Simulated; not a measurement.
# Magnetic state of CuSiO3 from several starts, part 2 of 2

Wanted: the moments of CuSiO3 and the energy of each order that was tried.

Plane-wave spin-polarised DFT; first run at PBE with U = 6 eV on Cu d; each input names its own settings.

So far, largest site moment (μB): step 2 (run 1 (ferro ++)) 0.697.

**3. Order 2, typed as antiferro +−**

Level of this step: PBE with U = 6 eV on Cu d; plane-wave spin-polarised DFT, collinear, PAW, self-consistent single point; PAW set soft_1.

Opposed moments come next; the k mesh has the same density, so that energies compare.

To compare like with like, the orbital state of the lowest run so far is carried over.

input.yaml

```yaml
crystal:
  lattice:
    - [8.958139, 0.0, 0.0]
    - [0.0, 2.860253, 0.0]
    - [0.0, 0.0, 4.918236]
  atoms:
    - { symbol: Si, position: [0.75, 0.5, 0.877859] }
    - { symbol: Si, position: [0.25, 0.5, 0.122141] }
    - { symbol: Cu, position: [0.5, 0.0, 0.5], spin: 1.0 }
    - { symbol: Cu, position: [0.0, 0.0, 0.5], spin: -1.0 }
    - { symbol: O, position: [0.597254, 0.5, 0.695657] }
    - { symbol: O, position: [0.402746, 0.5, 0.304343] }
    - { symbol: O, position: [0.902746, 0.5, 0.695657] }
    - { symbol: O, position: [0.097254, 0.5, 0.304343] }
    - { symbol: O, position: [0.25, 0.0, 0.945232] }
    - { symbol: O, position: [0.75, 0.0, 0.054768] }
magnetization:
  spin_polarized: true
kpoints:
  mp_grid: { grid: [4, 8, 6] }
hamiltonian:
  xc: pbe
  hubbard:
    occupation_matrices:
      a2_more:
        matrix:
          - [0.9969, -0.0016, 0.0, -0.0013, 0.0]
          - [-0.0016, 0.9915, 0.0, -0.0045, 0.0]
          - [0.0, 0.0, 0.9946, 0.0, 0.0022]
          - [-0.0013, -0.0045, 0.0, 0.9945, 0.0]
          - [0.0, 0.0, 0.0022, 0.0, 0.9955]
      a2_less:
        matrix:
          - [0.9972, -0.0019, 0.0, -0.0016, 0.0]
          - [-0.0019, 0.9906, 0.0, -0.0051, 0.0]
          - [0.0, 0.0, 0.6606, 0.0, 0.3186]
          - [-0.0016, -0.0051, 0.0, 0.9942, 0.0]
          - [0.0, 0.0, 0.3186, 0.0, 0.6964]
      a3_more:
        matrix:
          - [0.9969, 0.0016, 0.0, -0.0013, 0.0]
          - [0.0016, 0.9915, 0.0, 0.0045, 0.0]
          - [0.0, 0.0, 0.9946, 0.0, -0.0022]
          - [-0.0013, 0.0045, 0.0, 0.9945, 0.0]
          - [0.0, 0.0, -0.0022, 0.0, 0.9955]
      a3_less:
        matrix:
          - [0.9972, 0.0019, 0.0, -0.0016, 0.0]
          - [0.0019, 0.9906, 0.0, 0.0051, 0.0]
          - [0.0, 0.0, 0.6606, 0.0, -0.3186]
          - [-0.0016, 0.0051, 0.0, 0.9942, 0.0]
          - [0.0, 0.0, -0.3186, 0.0, 0.6964]
    sites:
      - { site: 2, l: d, u_eff: 6.0, starting_ns: [{ spin: up, occupation_matrix: a2_more }, { spin: down, occupation_matrix: a2_less }] }
      - { site: 3, l: d, u_eff: 6.0, starting_ns: [{ spin: up, occupation_matrix: a3_less }, { spin: down, occupation_matrix: a3_more }] }
    projectors: ortho-atomic
  pseudopotentials: { kind: paw, paw: { folder: soft_1 } }
scf:
  occupations: { method: fermi_dirac, width: 0.05 }
  lower_state_search: "off"
checkpoint:
  write: ground.run
  compress: false
  write_wavefunctions: false
  write_every: 100000
```

Started as:

```bash
dft run input.yaml --threads 8 --pin off --max-ram 15360MiB --backend cpu --events-out ev --progress --plain --runs-dir out
```

Numbers of over 12 decimals in the logs are rounded to 6 here.

Log:

```text
[...]
Crystal: 10 atoms, lattice volume = 126.018 Å³
Basis set: ecut = 420 eV, 2493 PW (Γ)
Bands: 52, of which v1, the nominal top of the filled ones, is band 41 counted from 1 (40 counted from 0)
Symmetry: 4 space group operations
[...]
k-points: 70 of 192
[...]
Starting moments: Σ|m| = 2 μB on 2 of 10 sites
Starting magnetic order: altermagnet, d-wave, planar spin-momentum locking; spin-degenerate planes through Γ normal to [0 0 1], [1 0 0] of the run's lattice
[...]
SCF iter   1: F=—  HF=-17930.118646 eV  |F-HF|=—  |Δ(HF+E_count)|=         —  Δρ=5.99e-2 (↑5.99e-2 ↓5.99e-2)  dr2=1.17e1  dr2_m=1.17e0  M=0.000 μB ∫|m|=1.916 μB  β_m=0.30  ethr=3.10e-3  ⟨swp⟩=6.2  Hψ=29797  notcnv=0  defer=122
[...]
spin=Collinear: Resta preconditioning applied to the charge; magnetization (m = ρ↑ − ρ↓) channel mixes plain (no charge-response kernel on spin).
SCF iter   2: F=—  HF=-17928.174679 eV  |F-HF|=—  |Δ(HF+E_count)|=    1.94e0  Δρ=3.18e-2 (↑3.18e-2 ↓3.18e-2)  dr2=3.24e0  dr2_m=3.11e-1  M=-0.000 μB ∫|m|=2.031 μB  β_m=0.30  ethr=3.10e-3  ⟨swp⟩=3.0  Hψ=13874  notcnv=0  defer=500
[...]
SCF iter  17: F=-17928.189283 eV  HF=-17928.189283 eV  |F-HF|=1.31e-8  |Δ(HF+E_count)|=   7.64e-9  Δρ=2.03e-6 (↑2.03e-6 ↓2.01e-6)  dr2=1.14e-8  dr2_m=4.28e-10  M=-0.000 μB ∫|m|=2.099 μB  ethr=3.54e-12  ⟨swp⟩=1.3  Hψ=20704  notcnv=0
SCF 1 converged in 17 iterations: F = -17928.189283 eV  dr2 = 1.14e-8
[...]
SCF converged after 17 iterations
an eigenvalue changed by more than its tolerance at an iteration that met the thresholds in force, so the SCF went on 2 times, its first undamped step at iteration 16: the last check found none over its tolerance
Magnetization: -0.0000 μB (41.0000 up, 41.0000 down)
Absolute magnetization: 2.0705 μB (∫|ρ↑−ρ↓|, with the PAW one-centre terms)
[...]
Per-site moments (μB) at R_I (Å): [(1.0897160957460242e-9, 0.674701), (1.0897161275612434e-9, 0.674701), (0.695514, 0.796699), (-0.695515, 0.796699), (0.109743, 0.674701), (0.109743, 0.674701), (-0.109743, 0.674701), (-0.109743, 0.674701), (4.550715012441866e-9, 0.690528), (4.550714978192823e-9, 0.690528)]
Free energy (F): -17928.189283 eV
[...]
Internal energy: -17928.189283 eV  (E = F + TS)
E sigma→0 (E₀):  -17928.189283 eV
Fermi energy:    6.122035 eV
[...]
--- Specified on-site occupations, and those of the state reported ---
  electrons in the specified blocks: 18.6240 specified, 18.6259 found
  site 2 (l=d) ↓: largest change of an orbital's occupation 0.0010; electrons 4.3390 specified, 4.3403 found; spectral distance 0.0010
  site 3 (l=d) ↑: largest change of an orbital's occupation 0.0010; electrons 4.3390 specified, 4.3403 found; spectral distance 0.0010
[...]
Occupation matrices written to <dir>
```

The job ended after 16 s (8 threads of Intel Xeon at 2.70GHz, shared host; peak memory 1.2 GiB; 1.7 min of CPU time).

Site moment by atom:

```tsv
atom	site moment (μB)
Si1	0.000
Si2	0.000
Cu3	0.696
Cu4	-0.696
O5	0.110
O6	0.110
O7	-0.110
O8	-0.110
O9	0.000
O10	0.000
```

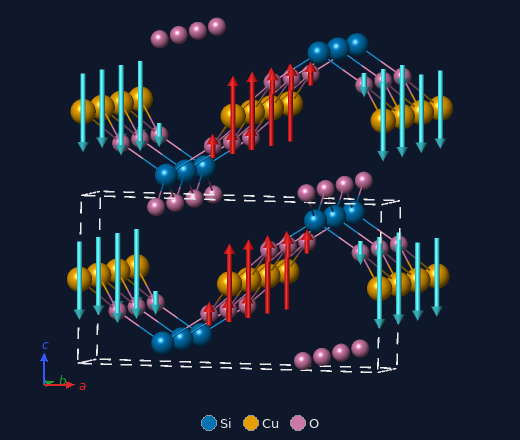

Site moment as arrows, the longest 0.696 μB. Up and down stand for the sign. Arrows give size and sign along the axis of quantisation, drawn up and down the page. Each arrow also spans its atom, so small moments look longer than they are. The two directions have two colours. Bonds to atoms that aren't drawn are left out. 1×3×2 cells are drawn. Some periodic images of atoms are drawn too.

The run ends antiferromagnetic, with moments up to 0.696 μB, 0.393 meV an atom below the first run in free energy.

**4. Order 3, typed as ferro ++**

A self-consistent run from these starting moments shows which magnetic state they lead to.

The same order again, its shells started from the orbital state of the lowest run.

input.yaml

```yaml
crystal:
  lattice:
    - [8.958139, 0.0, 0.0]
    - [0.0, 2.860253, 0.0]
    - [0.0, 0.0, 4.918236]
  atoms:
    - { symbol: Si, position: [0.75, 0.5, 0.877859] }
    - { symbol: Si, position: [0.25, 0.5, 0.122141] }
    - { symbol: Cu, position: [0.5, 0.0, 0.5], spin: 1.0 }
    - { symbol: Cu, position: [0.0, 0.0, 0.5], spin: 1.0 }
    - { symbol: O, position: [0.597254, 0.5, 0.695657] }
    - { symbol: O, position: [0.402746, 0.5, 0.304343] }
    - { symbol: O, position: [0.902746, 0.5, 0.695657] }
    - { symbol: O, position: [0.097254, 0.5, 0.304343] }
    - { symbol: O, position: [0.25, 0.0, 0.945232] }
    - { symbol: O, position: [0.75, 0.0, 0.054768] }
magnetization:
  spin_polarized: true
kpoints:
  mp_grid: { grid: [4, 8, 6] }
hamiltonian:
  xc: pbe
  hubbard:
    occupation_matrices:
      a2_more:
        matrix:
          - [0.9969, -0.0016, 0.0, -0.0013, 0.0]
          - [-0.0016, 0.9914, 0.0, -0.0045, 0.0]
          - [0.0, 0.0, 0.9944, 0.0, 0.0022]
          - [-0.0013, -0.0045, 0.0, 0.9945, 0.0]
          - [0.0, 0.0, 0.0022, 0.0, 0.9954]
      a2_less:
        matrix:
          - [0.9972, -0.0018, 0.0, -0.0015, 0.0]
          - [-0.0018, 0.9907, 0.0, -0.0051, 0.0]
          - [0.0, 0.0, 0.6609, 0.0, 0.3181]
          - [-0.0015, -0.0051, 0.0, 0.9942, 0.0]
          - [0.0, 0.0, 0.3181, 0.0, 0.6971]
      a3_more:
        matrix:
          - [0.9969, 0.0016, 0.0, -0.0013, 0.0]
          - [0.0016, 0.9914, 0.0, 0.0045, 0.0]
          - [0.0, 0.0, 0.9944, 0.0, -0.0022]
          - [-0.0013, 0.0045, 0.0, 0.9945, 0.0]
          - [0.0, 0.0, -0.0022, 0.0, 0.9954]
      a3_less:
        matrix:
          - [0.9972, 0.0018, 0.0, -0.0015, 0.0]
          - [0.0018, 0.9907, 0.0, 0.0051, 0.0]
          - [0.0, 0.0, 0.6609, 0.0, -0.3181]
          - [-0.0015, 0.0051, 0.0, 0.9942, 0.0]
          - [0.0, 0.0, -0.3181, 0.0, 0.6971]
    sites:
      - { site: 2, l: d, u_eff: 6.0, starting_ns: [{ spin: up, occupation_matrix: a2_more }, { spin: down, occupation_matrix: a2_less }] }
      - { site: 3, l: d, u_eff: 6.0, starting_ns: [{ spin: up, occupation_matrix: a3_more }, { spin: down, occupation_matrix: a3_less }] }
    projectors: ortho-atomic
  pseudopotentials: { kind: paw, paw: { folder: soft_1 } }
scf:
  occupations: { method: fermi_dirac, width: 0.05 }
  lower_state_search: "off"
checkpoint:
  write: ground.run
  compress: false
  write_wavefunctions: false
  write_every: 100000
```

Log:

```text
[...]
Crystal: 10 atoms, lattice volume = 126.018 Å³
Basis set: ecut = 420 eV, 2493 PW (Γ)
Bands: 52, of which v1, the nominal top of the filled ones, is band 41 counted from 1 (40 counted from 0)
Symmetry: 8 space group operations
[...]
k-points: 60 of 192
[...]
Starting moments: Σ|m| = 2 μB on 2 of 10 sites
[...]
Free energy (F): -17928.185357 eV
[...]
Internal energy: -17928.185357 eV  (E = F + TS)
E sigma→0 (E₀):  -17928.185357 eV
Entropy (-TS):   -0.000000 eV (-0.000 meV/atom)
Fermi energy:    6.126063 eV
[...]
--- Specified on-site occupations, and those of the state reported ---
  electrons in the specified blocks: 18.6254 specified, 18.6244 found
[...]
Occupation matrices written to <dir>
[key lines of the parts left out:]
SCF converged after 15 iterations
Magnetization: 2.0000 μB (42.0000 up, 40.0000 down)
```

The job ended after 12 s (8 threads; peak memory 1.1 GiB; 81 s of CPU time).

Site moment by atom:

```tsv
atom	site moment (μB)
Si1	0.005
Si2	0.005
Cu3	0.697
Cu4	0.697
O5	0.112
O6	0.112
O7	0.112
O8	0.112
O9	0.017
O10	0.017
```

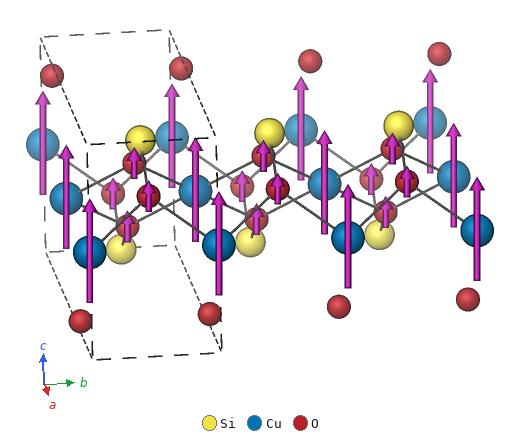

Site moment as arrows, the longest 0.697 μB. Up and down stand for the sign. Arrows give size and sign along the axis of quantisation, drawn up and down the page. Each arrow also spans its atom, so small moments look longer than they are. Bonds to atoms that aren't drawn are left out. 1×3×1 cells are drawn. Some periodic images of atoms are drawn too.

The run ends ferromagnetic, with moments up to 0.697 μB.

It ends on the same state as the earlier run of this order.

**5. Ranking**

Lowest of the starts tried; no proof of the ground state. Ranking, by row:

```tsv
typed order	final state	order kept	energy over the lowest (meV an atom)	energy (meV a magnetic atom)	largest moment (μB)	net moment (μB a cell)	atoms
antiferro +-	antiferromagnetic	yes	0	0	0.696	0	10
ferro ++	ferromagnetic	yes	0.393	1.963	0.697	2	10
```

**6. Outcome**

| Property | Result |
| --- | --- |
| lowest state found | antiferromagnetic (typed antiferro +−) |
| largest site moment in that state | 0.696 μB |
| net moment a cell in that state | 0 μB |
| next state | ferromagnetic, 1.96 meV a magnetic atom higher |

In words: Of the runs that finished, the antiferromagnetic state from the start «antiferro +−» lies lowest, with moments up to 0.696 μB, 2.0 meV a magnetic atom below the next, a ferromagnetic state. The two lowest states lie so close that the mesh, the functional or spin–orbit coupling could swap them. The moments on Cu change by no more than 1 % between the orders, so they keep their size. A coupling run on the lowest state with moments reads a negative rotation (-13 meV a cell at q = (0.00, 0.42, 0.00) of its cell, a point of a coarse mesh), so another order, collinear or not, may lie lower; for orders in the ranking the self-consistent energies outweigh this reading.

Caveats: Only 2 distinct end states were reached, which is no proof of the ground state: further patterns and wavevectors are not in the ranking. The cell is a computed entry of a database, at its computed volume; whether it is the phase that this substance takes at low temperature was not checked, so the results belong to this structure alone. The program's own search for lower states was off in the run that this rests on.

[Logs and program files are shortened in this print: banners, set-up blocks, solver, clock and traceback lines can be left out without a mark of their own.]

[Logs are printed without paths, hosts, clocks, repeated set-up lines and the standing remarks that a program may print on its own settings, such as how far it seeks lower states.]

[Hosts, paths, dates, database ids (printed as entryN), source tags and the programs' standing remarks are cut or masked in the printed files.]

[Where a cell is said to come from a database of computed structures, the database is the Materials Project.]
